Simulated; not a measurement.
**LuAs: response properties**

Aim: for LuAs, find the equilibrium cell, tighten the relaxation for response calculations, get the zone-centre modes and compute the elastic constants.

Computed with an electronic-structure code (DFT LDA, scalar-relativistic, plane waves, PAW, unless a step's input says otherwise).

**Measured values to compare with.**

From “Extremely large magnetoresistance and compensated Fermi surfaces in the antiferromagnetic semimetal YbAs”, 2019, arxiv:1906.11383, for a bulk crystal of LuAs: debye temperature 302 K.

The results are compared with them further down.

### Step 1. The system as given

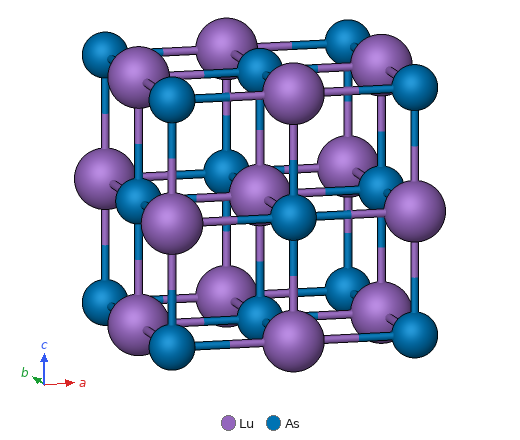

Start, viewed slightly off an axis; lutetium purple, arsenic blue. Atoms on the faces are drawn again on the opposite ones. The cell drawn here is the conventional one.

Coordinates:

```cif
data_structure
_symmetry_space_group_name_H-M 'Fm-3m'
_symmetry_Int_Tables_number 225
_cell_length_a 5.6764
_cell_length_b 5.6764
_cell_length_c 5.6764
_cell_angle_alpha 90.000
_cell_angle_beta 90.000
_cell_angle_gamma 90.000
_cell_volume 182.90
loop_
_atom_site_label
_atom_site_type_symbol
_atom_site_symmetry_multiplicity
_atom_site_Wyckoff_symbol
_atom_site_fract_x
_atom_site_fract_y
_atom_site_fract_z
_atom_site_occupancy
Lu1 Lu 4 b 0.50000 0.00000 0.00000 1
As1 As 4 a 0.00000 0.00000 0.00000 1
```

Source of the structure: the Materials Project (structure only).

### Step 2. A first look at the start

input.yaml

```yaml
crystal:
  lattice:
    - [0.0, 2.838190747, 2.838190747]
    - [2.838190747, 0.0, 2.838190747]
    - [2.838190747, 2.838190747, 0.0]
  atoms:
    - { symbol: Lu, position: [0.5, 0.5, 0.5] }
    - { symbol: As, position: [0.0, 0.0, 0.0] }
basis:
  ecutwfc: 420
kpoints:
  mp_grid: { grid: [6, 6, 6] }
hamiltonian:
  xc: lda
scf:
  occupations: { method: gaussian, width: 0.1 }
output:
  forces: true
  stress: true
  eigenvalues: true
```

Run with:

```console
$ dft run input.yaml --threads 1 --pin off --max-ram 2560MiB --backend cpu --events-out ev --progress --plain --runs-dir out
```

The log of the run, cut to the lines that bear on the results:

```text
[...]
SCF converged after 6 iterations
Free energy (F): -19269.601864 eV
[...]
E sigma→0 (E₀):  -19269.600611 eV
Entropy (-TS):   -0.002506 eV (-1.253 meV/atom)
Fermi energy:    12.946539 eV
[...]
--- Forces (eV/Å), atoms counted from 1 ---
  atom   1  Lu     0.00000000    -0.00000000     0.00000000
  atom   2  As     0.00000000    -0.00000000    -0.00000000
[...]
--- Stress (GPa, compression-positive) ---
       -5.405634      -0.000000      -0.000000
       -0.000000      -5.405634       0.000000
       -0.000000      -0.000000      -5.405634
  P = ⅓ Tr σ = -5.4056 GPa (-54.056 kbar)
--- Band table (eV; the first three rows and the last of 16) ---
  k-point 0: bands = ["-42.8892", "-21.4756", "-21.4756", "-21.4592", "-21.4592", "-21.4592", "-13.5391", "-13.5391", "-13.5391", "1.5820", "8.2348", "8.2348", "8.2348", "8.2658", "8.3130", "8.3130", "8.3130", "13.8389", "13.8389", "13.8389", "14.6208", "14.6208", "14.6208", "15.5385"]
[...]
```

Run time: 2.9 s. Hardware: 1 thread of an x86-64 CPU, shared host; peak memory 0.33 GiB.

The probe gives pressure -5.4 GPa, largest force 0.00 eV/Å, gap on this mesh none (metal). By this gap the next run takes a mesh of 12×12×12.

### Step 3. The relaxation

input.yaml: that of step 2 with these lines changed.

```diff
@@ -11,3 +11,3 @@
 kpoints:
-  mp_grid: { grid: [6, 6, 6] }
+  mp_grid: { grid: [12, 12, 12] }
 hamiltonian:
@@ -20 +20,6 @@
   eigenvalues: true
+relax:
+  adjacent_minimum: "off"
+  f_tol: 0.005
+  max_steps: 80
+  cell: { stress_tol: 0.05 }
```

Run with:

```console
$ dft run input.yaml --threads 1 --pin off --max-ram 2560MiB --backend cpu --events-out ev --progress --plain --runs-dir out
```

The log of the run:

```text
Warning: RAYON_NUM_THREADS=1 ignored (pool sized by the plan → 1); use --threads N
Engine: dft, x86_64-unknown-linux-gnu
Pseudopotentials: kind: paw
Pseudopotential: Lu, paw, valence charge 25, recommended cutoff 420 eV (normal), Lu.paw
Pseudopotential: As, paw, valence charge 15, recommended cutoff 420 eV (normal), As.paw
Functional definition: SPW92
  exchange = slater_x
  correlation = pw_c
Crystal: 2 atoms, lattice volume = 45.725 Å³
Basis set: ecut = 420 eV, 893 PW (Γ)
Bands: 24, of which v1, the nominal top of the filled ones, is band 20 counted from 1 (19 counted from 0)
Symmetry: 48 space group operations
Space group: Fm-3m (ITA 225), of the structure as read, at distance tolerance 3.6e-5 Å
k-points: 72 of 1728
Non-local potential: Lu, projectors of the file, l = 0: 3, l = 1: 2, l = 2: 2, l = 3: 3
Non-local potential: As, projectors of the file, l = 0: 2, l = 1: 2, l = 2: 3, l = 3: 1
PAW form: soft (Blöchl's): semilocal exchange-correlation on the pseudo side does not see the compensation charge
PAW frozen core: Lu, regenerated for the run's functional, and the local potential with it (the file was generated under x = pbe(κ = 0.804, μ = 0.2195149727645171), c = pbe(β = 0.06672455060314922))
PAW frozen core: As, regenerated for the run's functional, and the local potential with it (the file was generated under x = pbe(κ = 0.804, μ = 0.2195149727645171), c = pbe(β = 0.06672455060314922))
PAW one-centre angular grid: Lu, 590 points (default); XC on 64 Gauss nodes
PAW one-centre angular grid: As, 590 points (default); XC on 64 Gauss nodes
Initial density: superposition of atomic densities (neutral atoms: chi_scale 0, normalization atom), corrected by the library's trained network
Initial wavefunctions: pseudopotential atomic-orbital guess
Functional: x = slater, c = lda
SCF iter   1: F=—  HF=-19269.615411 eV  |F-HF|=—  |Δ(HF+E_count)|=         —  Δρ=3.95e-3  dr2=3.27e-3  ethr=1.77e-3  ⟨swp⟩=5.3  Hψ=8291  notcnv=0
preconditioner: auto → none  [insulator: Δε(μ)=0.149 eV  Ē_g=12.930 eV  σ=0.100 eV  W_gap=0.58  n_scr=14 (ndim 8)  ℏωp=29.1 eV  f_vac=0.000  D(μ)=0.20/eV (n_scr^D=0)  ε∞_Penn≈6.1]
SCF iter   2: F=—  HF=-19269.612249 eV  |F-HF|=—  |Δ(HF+E_count)|=   3.16e-3  Δρ=2.03e-3  dr2=9.01e-4  ethr=8.17e-6  ⟨swp⟩=2.7  Hψ=4253  notcnv=0
SCF iter   3: F=—  HF=-19269.612159 eV  |F-HF|=—  |Δ(HF+E_count)|=   9.03e-5  Δρ=9.62e-4  dr2=2.62e-4  ethr=2.25e-6  ⟨swp⟩=2.6  Hψ=3452  notcnv=0
SCF iter   4: F=—  HF=-19269.611993 eV  |F-HF|=—  |Δ(HF+E_count)|=   1.66e-4  Δρ=1.39e-4  dr2=5.52e-6  ethr=6.55e-7  ⟨swp⟩=3.0  Hψ=3630  notcnv=0
SCF iter   5: F=—  HF=-19269.611989 eV  |F-HF|=—  |Δ(HF+E_count)|=   3.69e-6  Δρ=5.86e-5  dr2=1.76e-6  ethr=1.38e-8  ⟨swp⟩=3.0  Hψ=3776  notcnv=0
SCF iter   6: F=-19269.611988 eV  HF=-19269.611988 eV  |F-HF|=2.19e-8  |Δ(HF+E_count)|=   6.04e-7  Δρ=1.69e-5  dr2=3.63e-8  ethr=2.50e-10  ⟨swp⟩=7.5  Hψ=12181  notcnv=0
SCF 1 converged in 6 iterations: F = -19269.611988 eV  dr2 = 3.63e-8
relax step   1: F+E_penalty+E_count = -19269.61198823 eV  Δ(F+E_penalty+E_count) = +0.000e0 eV  max|allowed force component| = 4.439e-29 eV/Å  Δτ_max = 0.0000 Å  P = -5.584 GPa  Ω = 45.725 Å³  (6 SCF iters, dr2 threshold 1.00e-7 eV, accepted)
Crystal: 2 atoms, lattice volume = 39.343 Å³
Basis set: ecut = 420 eV, 749 PW (Γ)
Initial density: handed on by an earlier stage of this run
Initial wavefunctions: those handed on with the density
iter 1 solved again at ethr=1.11e-4 eV; its pass at ethr=3.10e-3 eV (dr2=4.44e-2 eV) is discarded
SCF iter   1: F=—  HF=-19269.603818 eV  |F-HF|=—  |Δ(HF+E_count)|=         —  Δρ=8.68e-3  dr2=4.49e-2  ethr=1.11e-4  ⟨swp⟩=1.9  Hψ=13252  notcnv=0
preconditioner: auto → Kerker (q_TF=auto, 2.736 Å⁻¹)  [metal: Δε(μ)=0.024 eV  Ē_g=19.761 eV  σ=0.100 eV  W_gap=0.13  n_scr=14 (ndim 8)  ℏωp=36.5 eV  f_vac=0.000  D(μ)=0.33/eV (n_scr^D=0)]
SCF iter   2: F=—  HF=-19269.591463 eV  |F-HF|=—  |Δ(HF+E_count)|=   1.24e-2  Δρ=5.40e-3  dr2=1.91e-2  ethr=1.11e-4  ⟨swp⟩=2.2  Hψ=2182  notcnv=0
SCF iter   3: F=—  HF=-19269.585637 eV  |F-HF|=—  |Δ(HF+E_count)|=   5.83e-3  Δρ=2.14e-3  dr2=9.98e-4  ethr=4.77e-5  ⟨swp⟩=3.5  Hψ=3903  notcnv=0
SCF iter   4: F=—  HF=-19269.584073 eV  |F-HF|=—  |Δ(HF+E_count)|=   1.56e-3  Δρ=1.07e-3  dr2=3.92e-4  ethr=2.49e-6  ⟨swp⟩=3.0  Hψ=4409  notcnv=0
SCF iter   5: F=—  HF=-19269.583898 eV  |F-HF|=—  |Δ(HF+E_count)|=   1.74e-4  Δρ=4.27e-4  dr2=7.11e-5  ethr=9.79e-7  ⟨swp⟩=3.0  Hψ=4137  notcnv=0
SCF iter   6: F=—  HF=-19269.583902 eV  |F-HF|=—  |Δ(HF+E_count)|=   3.33e-6  Δρ=1.22e-4  dr2=6.87e-6  ethr=1.78e-7  ⟨swp⟩=2.0  Hψ=3135  notcnv=0
SCF iter   7: F=—  HF=-19269.583900 eV  |F-HF|=—  |Δ(HF+E_count)|=   1.42e-6  Δρ=5.92e-5  dr2=1.08e-6  ethr=1.72e-8  ⟨swp⟩=3.3  Hψ=4229  notcnv=0
SCF iter   8: F=—  HF=-19269.583899 eV  |F-HF|=—  |Δ(HF+E_count)|=   1.33e-6  Δρ=2.11e-5  dr2=1.78e-7  ethr=5.00e-10  ⟨swp⟩=9.6  Hψ=11957  notcnv=0
SCF iter   9: F=-19269.583899 eV  HF=-19269.583899 eV  |F-HF|=6.68e-8  |Δ(HF+E_count)|=   1.17e-8  Δρ=1.23e-5  dr2=5.96e-8  ethr=4.45e-10  ⟨swp⟩=5.8  Hψ=7558  notcnv=0
SCF 2 converged in 9 iterations: F = -19269.583899 eV  dr2 = 5.96e-8
relax step   2: F+E_penalty+E_count = -19269.58389899 eV  Δ(F+E_penalty+E_count) = +2.809e-2 eV  max|allowed force component| = 3.146e-29 eV/Å  Δτ_max = 0.0000 Å  P = +8.809 GPa  Ω = 39.343 Å³  energy of the carried Pulay correction = +1.692e-3 eV  (9 SCF iters, dr2 threshold 2.00e-7 eV, rejected (line search))
Crystal: 2 atoms, lattice volume = 43.018 Å³
Basis set: ecut = 420 eV, 869 PW (Γ)
iter 1 solved again at ethr=4.98e-5 eV; its pass at ethr=3.10e-3 eV (dr2=1.99e-2 eV) is discarded
SCF iter   1: F=—  HF=-19269.676879 eV  |F-HF|=—  |Δ(HF+E_count)|=         —  Δρ=5.52e-3  dr2=2.02e-2  ethr=4.98e-5  ⟨swp⟩=2.0  Hψ=12978  notcnv=0
preconditioner: auto → none  [insulator: Δε(μ)=0.158 eV  Ē_g=12.987 eV  σ=0.100 eV  W_gap=0.61  n_scr=14 (ndim 8)  ℏωp=30.0 eV  f_vac=0.000  D(μ)=0.18/eV (n_scr^D=0)  ε∞_Penn≈6.3]
SCF iter   2: F=—  HF=-19269.668673 eV  |F-HF|=—  |Δ(HF+E_count)|=   8.21e-3  Δρ=2.06e-3  dr2=1.41e-3  ethr=4.98e-5  ⟨swp⟩=2.2  Hψ=2803  notcnv=0
SCF iter   3: F=—  HF=-19269.668190 eV  |F-HF|=—  |Δ(HF+E_count)|=   4.83e-4  Δρ=7.87e-4  dr2=1.94e-4  ethr=3.53e-6  ⟨swp⟩=2.0  Hψ=3251  notcnv=0
SCF iter   4: F=—  HF=-19269.668127 eV  |F-HF|=—  |Δ(HF+E_count)|=   6.31e-5  Δρ=4.67e-4  dr2=5.50e-5  ethr=4.86e-7  ⟨swp⟩=3.2  Hψ=3736  notcnv=0
SCF iter   5: F=—  HF=-19269.668078 eV  |F-HF|=—  |Δ(HF+E_count)|=   4.83e-5  Δρ=7.45e-5  dr2=1.60e-6  ethr=1.38e-7  ⟨swp⟩=3.0  Hψ=4010  notcnv=0
SCF iter   6: F=—  HF=-19269.668078 eV  |F-HF|=—  |Δ(HF+E_count)|=   3.37e-7  Δρ=1.79e-5  dr2=5.47e-8  ethr=4.01e-9  ⟨swp⟩=3.1  Hψ=4100  notcnv=0
SCF iter   7: F=—  HF=-19269.668078 eV  |F-HF|=—  |Δ(HF+E_count)|=   5.26e-8  Δρ=6.38e-6  dr2=1.19e-8  ethr=1.37e-10  ⟨swp⟩=3.0  Hψ=3613  notcnv=0
SCF iter   8: F=—  HF=-19269.668078 eV  |F-HF|=—  |Δ(HF+E_count)|=   3.78e-9  Δρ=9.68e-7  dr2=5.00e-10  ethr=2.97e-11  ⟨swp⟩=2.5  Hψ=3271  notcnv=0
SCF iter   9: F=-19269.668078 eV  HF=-19269.668078 eV  |F-HF|=3.64e-12  |Δ(HF+E_count)|=  4.37e-10  Δρ=9.80e-8  dr2=1.17e-12  ethr=1.00e-12  ⟨swp⟩=7.6  Hψ=14260  notcnv=0
SCF 3 converged in 9 iterations: F = -19269.668078 eV  dr2 = 1.17e-12
relax step   3: F+E_penalty+E_count = -19269.66807811 eV  Δ(F+E_penalty+E_count) = -5.609e-2 eV  max|allowed force component| = 5.108e-29 eV/Å  Δτ_max = 0.0000 Å  P = -0.720 GPa  Ω = 43.018 Å³  energy of the carried Pulay correction = +6.880e-4 eV  (9 SCF iters, accepted)
Crystal: 2 atoms, lattice volume = 42.644 Å³
iter 1 solved again at ethr=5.39e-7 eV; its pass at ethr=3.10e-3 eV (dr2=2.15e-4 eV) is discarded
SCF iter   1: F=—  HF=-19269.669007 eV  |F-HF|=—  |Δ(HF+E_count)|=         —  Δρ=5.05e-4  dr2=1.75e-4  ethr=5.39e-7  ⟨swp⟩=3.0  Hψ=10821  notcnv=0
preconditioner: auto → none  [insulator: Δε(μ)=0.153 eV  Ē_g=19.680 eV  σ=0.100 eV  W_gap=0.61  n_scr=14 (ndim 8)  ℏωp=35.1 eV  f_vac=0.000  D(μ)=0.19/eV (n_scr^D=0)  ε∞_Penn≈4.2]
SCF iter   2: F=—  HF=-19269.668939 eV  |F-HF|=—  |Δ(HF+E_count)|=   6.85e-5  Δρ=2.09e-4  dr2=1.40e-5  ethr=4.39e-7  ⟨swp⟩=2.0  Hψ=2527  notcnv=0
SCF iter   3: F=—  HF=-19269.668934 eV  |F-HF|=—  |Δ(HF+E_count)|=   4.82e-6  Δρ=7.50e-5  dr2=2.22e-6  ethr=3.51e-8  ⟨swp⟩=2.4  Hψ=3640  notcnv=0
SCF iter   4: F=—  HF=-19269.668933 eV  |F-HF|=—  |Δ(HF+E_count)|=   9.14e-7  Δρ=5.84e-5  dr2=7.48e-7  ethr=5.55e-9  ⟨swp⟩=3.0  Hψ=3798  notcnv=0
SCF iter   5: F=-19269.668933 eV  HF=-19269.668933 eV  |F-HF|=4.21e-9  |Δ(HF+E_count)|=   5.05e-7  Δρ=8.57e-6  dr2=1.83e-8  ethr=5.00e-10  ⟨swp⟩=6.7  Hψ=12208  notcnv=0
SCF 4 converged in 5 iterations: F = -19269.668933 eV  dr2 = 1.83e-8
relax step   4: F+E_penalty+E_count = -19269.66893254 eV  Δ(F+E_penalty+E_count) = -8.544e-4 eV  max|allowed force component| = 3.918e-29 eV/Å  Δτ_max = 0.0000 Å  P = +0.078 GPa  Ω = 42.644 Å³  energy of the carried Pulay correction = +7.863e-4 eV  (5 SCF iters, dr2 threshold 2.00e-7 eV, accepted)
Crystal: 2 atoms, lattice volume = 42.679 Å³
iter 1 solved again at ethr=4.37e-9 eV; its pass at ethr=3.10e-3 eV (dr2=1.75e-6 eV) is discarded
SCF iter   1: F=—  HF=-19269.668933 eV  |F-HF|=—  |Δ(HF+E_count)|=         —  Δρ=4.28e-5  dr2=1.41e-6  ethr=4.37e-9  ⟨swp⟩=3.0  Hψ=10823  notcnv=0
preconditioner: auto → none  [insulator: Δε(μ)=0.153 eV  Ē_g=19.685 eV  σ=0.100 eV  W_gap=0.61  n_scr=14 (ndim 8)  ℏωp=35.0 eV  f_vac=0.000  D(μ)=0.19/eV (n_scr^D=0)  ε∞_Penn≈4.2]
SCF iter   2: F=—  HF=-19269.668932 eV  |F-HF|=—  |Δ(HF+E_count)|=   5.59e-7  Δρ=1.62e-5  dr2=8.83e-8  ethr=3.51e-9  ⟨swp⟩=2.0  Hψ=2527  notcnv=0
SCF iter   3: F=-19269.668932 eV  HF=-19269.668932 eV  |F-HF|=1.15e-8  |Δ(HF+E_count)|=   3.06e-8  Δρ=5.51e-6  dr2=1.03e-8  ethr=3.76e-11  ⟨swp⟩=8.2  Hψ=10720  notcnv=0
SCF 5 converged in 3 iterations: F = -19269.668932 eV  dr2 = 1.03e-8
relax step   5: F+E_penalty+E_count = -19269.66893207 eV  Δ(F+E_penalty+E_count) = +4.696e-7 eV  max|allowed force component| = 2.472e-29 eV/Å  Δτ_max = 0.0000 Å  P = +0.003 GPa  Ω = 42.679 Å³  energy of the carried Pulay correction = +7.772e-4 eV  (3 SCF iters, dr2 threshold 1.50e-8 eV, accepted)
Initial wavefunctions: pseudopotential atomic-orbital guess (no wavefunctions were taken with the density)
iter 1 solved again at ethr=8.17e-9 eV; its pass at ethr=3.10e-3 eV (dr2=3.27e-6 eV) is discarded
SCF iter   1: F=—  HF=-19269.668268 eV  |F-HF|=—  |Δ(HF+E_count)|=         —  Δρ=6.11e-5  dr2=2.71e-7  ethr=8.17e-9  ⟨swp⟩=5.9  Hψ=16978  notcnv=0
SCF iter   2: F=—  HF=-19269.668269 eV  |F-HF|=—  |Δ(HF+E_count)|=   7.48e-7  Δρ=4.13e-5  dr2=3.25e-7  ethr=6.78e-10  ⟨swp⟩=3.0  Hψ=4385  notcnv=0
SCF iter   3: F=—  HF=-19269.668269 eV  |F-HF|=—  |Δ(HF+E_count)|=   8.37e-8  Δρ=1.99e-5  dr2=5.64e-8  ethr=6.78e-10  ⟨swp⟩=3.0  Hψ=3701  notcnv=0
SCF iter   4: F=—  HF=-19269.668269 eV  |F-HF|=—  |Δ(HF+E_count)|=   3.69e-8  Δρ=8.54e-6  dr2=6.45e-9  ethr=1.41e-10  ⟨swp⟩=3.0  Hψ=3597  notcnv=0
SCF iter   5: F=—  HF=-19269.668269 eV  |F-HF|=—  |Δ(HF+E_count)|=   2.28e-9  Δρ=2.82e-6  dr2=7.09e-10  ethr=1.61e-11  ⟨swp⟩=2.1  Hψ=3195  notcnv=0
SCF iter   6: F=—  HF=-19269.668269 eV  |F-HF|=—  |Δ(HF+E_count)|=  5.38e-10  Δρ=3.33e-7  dr2=1.33e-11  ethr=1.00e-12  ⟨swp⟩=7.9  Hψ=13578  notcnv=0
SCF iter   7: F=-19269.668269 eV  HF=-19269.668269 eV  |F-HF|=0.00e0  |Δ(HF+E_count)|=    0.00e0  Δρ=4.98e-8  dr2=3.74e-13  ethr=1.00e-12  ⟨swp⟩=7.0  Hψ=10147  notcnv=0
SCF 6 converged in 7 iterations: F = -19269.668269 eV  dr2 = 3.74e-13
relax step   6: F+E_penalty+E_count = -19269.66826896 eV  Δ(F+E_penalty+E_count) = +6.631e-4 eV  max|allowed force component| = 4.644e-29 eV/Å  Δτ_max = 0.0000 Å  P = -0.009 GPa  Ω = 42.679 Å³  stress off target by 8.62e-3 GPa  SCF on the basis re-selected at this cell (its energy is not comparable with the rows above)  (7 SCF iters)
basis re-selected at this cell: Δ(F+E_penalty+E_count) = +6.631e-4 eV, ΔP = -0.011 GPa vs the last step (what re-selecting the basis moved, of the pressure what is left beyond the Pulay correction that the steps carried, after the strain that the cell walked since its last selection, with what the two solves' SCF thresholds leave and, on support functions, any second-order correction that the steps lacked; it is no measure of the basis error at this ecutwfc). This SCF's stress stands 8.62e-3 GPa from its target on what of the cell is left free (relax.cell.stress_tol is 5.00e-2 GPa) and its largest allowed force component is 4.64e-29 eV/Å (relax.f_tol is 5.00e-3 eV/Å): within both
SCF converged after 7 iterations
Free energy (F): -19269.668269 eV
Harris-Foulkes:  -19269.668269 eV  (|F-HF|=0.00e0)
Internal energy: -19269.667322 eV  (E = F + TS)
E sigma→0 (E₀):  -19269.667795 eV
Entropy (-TS):   -0.000947 eV (-0.474 meV/atom)
Fermi energy:    14.258330 eV
--- Per-component energies (eV) ---
  E_band       = -147.263561
  E_kinetic    = 528.063442
  E_local      = -8006.012304  (includes V_loc(G=0)·N_el)
  E_nonlocal   = -78.497980
  E_hartree    = 3589.370783
  E_xc         = -298.237520
  E_vxc        = -341.247118  (∫ρ·V_xc dr)
  E_paw        = -8890.015935  (= ΣΔE_a)
  E_vpaw       = 571.688803  (= ΣTr[D̂ρ^β])
  E_aug_tail   = 0.000037  (compensation charges beyond the density's cutoff)
  E_ewald      = -6118.731710
  E_core_change = 4.393865  (= ΣΔE_core)
  E_smearing   = -0.000947  (= −TS)
  E_closure    = -0.000000  (closes the sum)
  Σ components = -19269.668269   (vs F -19269.668269, Δ=0.00e0)
--- Forces (eV/Å), atoms counted from 1 ---
  atom   1  Lu     0.00000000    -0.00000000     0.00000000
  atom   2  As    -0.00000000     0.00000000     0.00000000
  max |Σ_I F_I| component: 9.22e-29 eV/Å
--- Stress (GPa, compression-positive) ---
       -0.008621      -0.000000       0.000000
        0.000000      -0.008621       0.000000
       -0.000000      -0.000000      -0.008621
  P = ⅓ Tr σ = -0.0086 GPa (-0.086 kbar)
--- Band table (eV; the first three rows and the last of 72) ---
  k-point 0: bands = ["-41.5253", "-20.3997", "-20.3997", "-20.3799", "-20.3799", "-20.3799", "-12.1945", "-12.1945", "-12.1945", "2.3888", "9.5552", "9.5552", "9.5552", "9.6035", "9.6592", "9.6592", "9.6592", "15.0959", "15.0959", "15.0959", "15.7220", "15.7220", "15.7220", "16.7420"]
  k-point 1: bands = ["-41.5249", "-20.3999", "-20.3999", "-20.3799", "-20.3798", "-20.3798", "-12.2075", "-12.1951", "-12.1951", "2.4866", "9.5512", "9.5594", "9.5594", "9.6052", "9.6563", "9.6563", "9.6593", "14.1193", "14.5162", "14.5162", "15.9347", "15.9347", "16.0951", "17.3728"]
  k-point 2: bands = ["-41.5239", "-20.4004", "-20.4004", "-20.3798", "-20.3796", "-20.3796", "-12.2426", "-12.1967", "-12.1967", "2.7684", "9.5390", "9.5718", "9.5718", "9.6097", "9.6489", "9.6489", "9.6596", "12.7343", "13.7019", "13.7019", "16.2954", "16.3058", "16.3058", "18.5910"]
  k-point 71: bands = ["-41.5182", "-20.4010", "-20.3986", "-20.3791", "-20.3791", "-20.3773", "-12.3031", "-12.3031", "-12.2567", "4.1319", "9.5725", "9.6105", "9.6105", "9.6342", "9.6342", "9.6442", "9.6581", "11.4607", "11.4607", "11.4961", "17.4107", "17.4107", "17.8545", "19.5720"]
--- Relaxed structure (5 steps of the walk, 4 accepted, 1 SCFs on fresh bases) ---
  F+E_penalty+E_count = -19269.66826896 eV   max|allowed force component| = 4.644e-29 eV/Å   (the final SCF, on the basis selected at the relaxed cell)
  cell:  # Å, volume = 42.6785 Å³
    - [-4.346989261773818e-34, 2.7737020838548894, 2.7737020838548894]
    - [2.7737020838548894, 4.06833610372484e-34, 2.7737020838548894]
    - [2.7737020838548894, 2.7737020838548894, -4.33902774676265e-34]
  atoms:
    - { symbol: Lu, position: [0.5, 0.5, 0.5] }
    - { symbol: As, position: [1.0382462540344706e-46, -1.1989654884051318e-46, -1.6811231915171152e-46] }
```

Wall time 62 s (1 thread of an x86-64 CPU, shared host); peak memory 0.41 GiB.

Step by step:

```csv
step,E - E(step 1) (eV/cell),largest force component (eV/Å),pressure (GPa),volume (Å³)
1,0.0000,0.0000,-5.58,45.73
2,0.0281,0.0000,8.81,39.34
3,-0.0561,0.0000,-0.72,43.02
4,-0.0569,0.0000,0.08,42.64
5,-0.0569,0.0000,0.00,42.68
6,-0.0563,0.0000,-0.01,42.68
```

Step 1 is the start. Step 6 repeats the geometry before it on a plane-wave basis chosen anew for that cell, so its energy need not be comparable with the rows above. Step 2 was tried and not accepted.

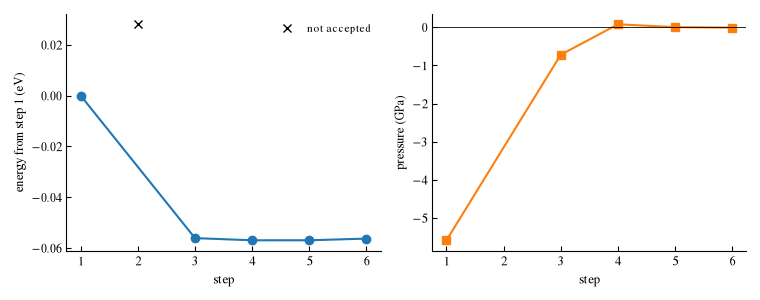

Energy and pressure along the relaxation.

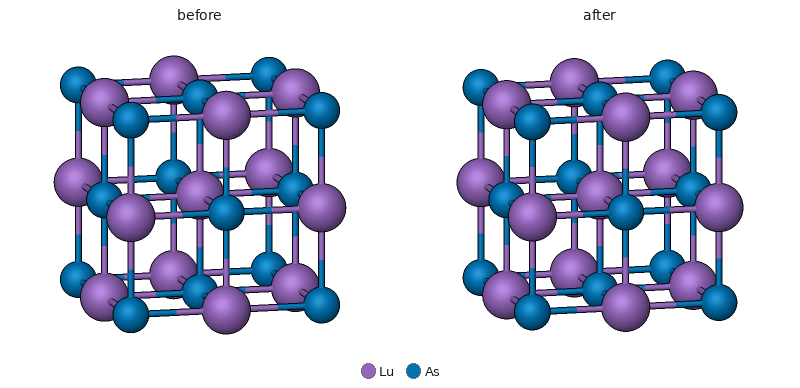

Before and after, at one scale. The change is too small to see at this scale.

Lengths and angles in the start's conventional setting:

|  | before | after | change |
| --- | --- | --- | --- |
| a (Å) | 5.676 | 5.547 | -2.3 % |
| b (Å) | 5.676 | 5.547 | -2.3 % |
| c (Å) | 5.676 | 5.547 | -2.3 % |
| volume (Å³/atom) | 22.86 | 21.34 | -6.7 % |
| shortest distance (Å) | 2.838 | 2.774 | -2.3 % |
| space group (0.01 Å) | Fm-3m | Fm-3m | same |

Forces and stress were held to the start's 48 operations: a distortion of lower symmetry was not tested.

[end of part 1 of 3]
